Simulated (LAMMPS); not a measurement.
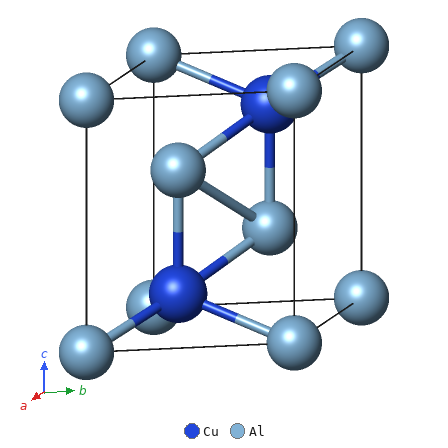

System: Al₃Cu₂, space group P-3m1 (No. 164). The picture shows the conventional cell.

Input file:
```
units metal
atom_style atomic
boundary p p p
atom_modify map array
read_data data.Al3Cu2
pair_style bop
pair_coeff * * AlCu.bop.table Al Cu
comm_modify cutoff 16.0
neighbor 2.0 bin
neigh_modify every 1 delay 0 check yes one 10000 page 200000
thermo_style custom step temp pe ke etotal press pxx pyy pzz pyz pxz pxy lx ly lz xy xz yz fmax
thermo_modify norm no format float %.10g
thermo 1
dump d all custom 1 dump.txt id type xsu ysu zsu fx fy fz
dump_modify d sort id format float %.9g
run 0
undump d
thermo 0
thermo_style custom step pe press vol pxx pyy pzz pyz pxz pxy fmax
thermo_modify norm no format float %.10g
change_box all x scale 0.947268237186 y scale 0.947268237186 z scale 0.947268237186 xy final $(xy*0.947268237186) xz final $(xz*0.947268237186) yz final $(yz*0.947268237186) remap units box
run 0
print "eos $(vol/atoms:%.8f) $(pe/atoms:%.9f) $(press:%.4f)"
change_box all x scale 1.016206518118 y scale 1.016206518118 z scale 1.016206518118 xy final $(xy*1.016206518118) xz final $(xz*1.016206518118) yz final $(yz*1.016206518118) remap units box
run 0
print "eos $(vol/atoms:%.8f) $(pe/atoms:%.9f) $(press:%.4f)"
change_box all x scale 1.015092447292 y scale 1.015092447292 z scale 1.015092447292 xy final $(xy*1.015092447292) xz final $(xz*1.015092447292) yz final $(yz*1.015092447292) remap units box
run 0
print "eos $(vol/atoms:%.8f) $(pe/atoms:%.9f) $(press:%.4f)"
change_box all x scale 1.014785665686 y scale 1.014785665686 z scale 1.014785665686 xy final $(xy*1.014785665686) xz final $(xz*1.014785665686) yz final $(yz*1.014785665686) remap units box
run 0
print "eos $(vol/atoms:%.8f) $(pe/atoms:%.9f) $(press:%.4f)"
change_box all x scale 1.014157591071 y scale 1.014157591071 z scale 1.014157591071 xy final $(xy*1.014157591071) xz final $(xz*1.014157591071) yz final $(yz*1.014157591071) remap units box
run 0
print "eos $(vol/atoms:%.8f) $(pe/atoms:%.9f) $(press:%.4f)"
change_box all x scale 1.013261570297 y scale 1.013261570297 z scale 1.013261570297 xy final $(xy*1.013261570297) xz final $(xz*1.013261570297) yz final $(yz*1.013261570297) remap units box
run 0
print "eos $(vol/atoms:%.8f) $(pe/atoms:%.9f) $(press:%.4f)"
change_box all x scale 1.013061177109 y scale 1.013061177109 z scale 1.013061177109 xy final $(xy*1.013061177109) xz final $(xz*1.013061177109) yz final $(yz*1.013061177109) remap units box
run 0
print "eos $(vol/atoms:%.8f) $(pe/atoms:%.9f) $(press:%.4f)"
```

Run as:
```bash
lmp -in in.lammps -log none -nocite
```

Calculation (LAMMPS 22 Jul 2025 update 4): interatomic potential or force field; energies at scaled volumes of the given cell, shape and fractions fixed unless a setting frees them, counted from the fit's minimum, third-order Birch-Murnaghan fit.

method analytic-bond-order; potentials AlCu.bop.table.

Predict the energy and pressure against volume. The volume takes the values 12.31, 12.92, 13.51, 14.12, 14.73, 15.32, 15.93 Å³/atom.

A third-order Birch–Murnaghan fit gives V0 = 15.09 Å³/atom, B0 = 83.7 GPa. The energy is 172 meV/atom at volume 12.31 Å³/atom and 11 meV/atom at 15.93 Å³/atom; the lowest computed point is at volume 15.32 Å³/atom (1 meV/atom), and no other minimum shows. The pressure falls from 22.24 GPa at volume 12.31 Å³/atom to −4.10 GPa at 15.93 Å³/atom, and changes sign near 15.10 Å³/atom.

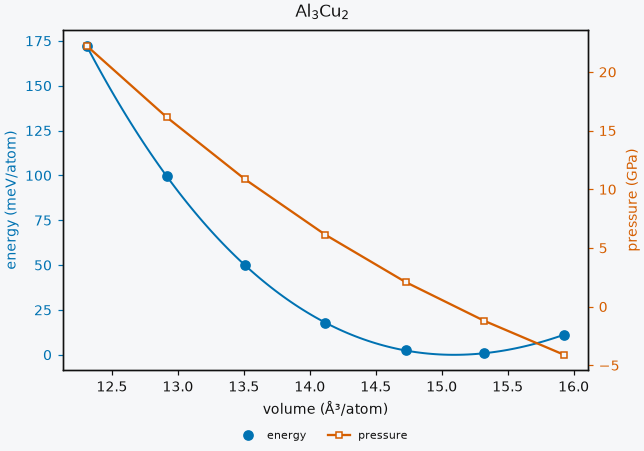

Keep in mind: shape and atomic fractions are frozen while scaling, which makes layered, chain and framework solids too stiff.

A run of the LAMMPS calculation behind this needed 0.3 s of wall time on one thread of Intel Xeon 6975P-C (Granite Rapids). The host was shared with other jobs.
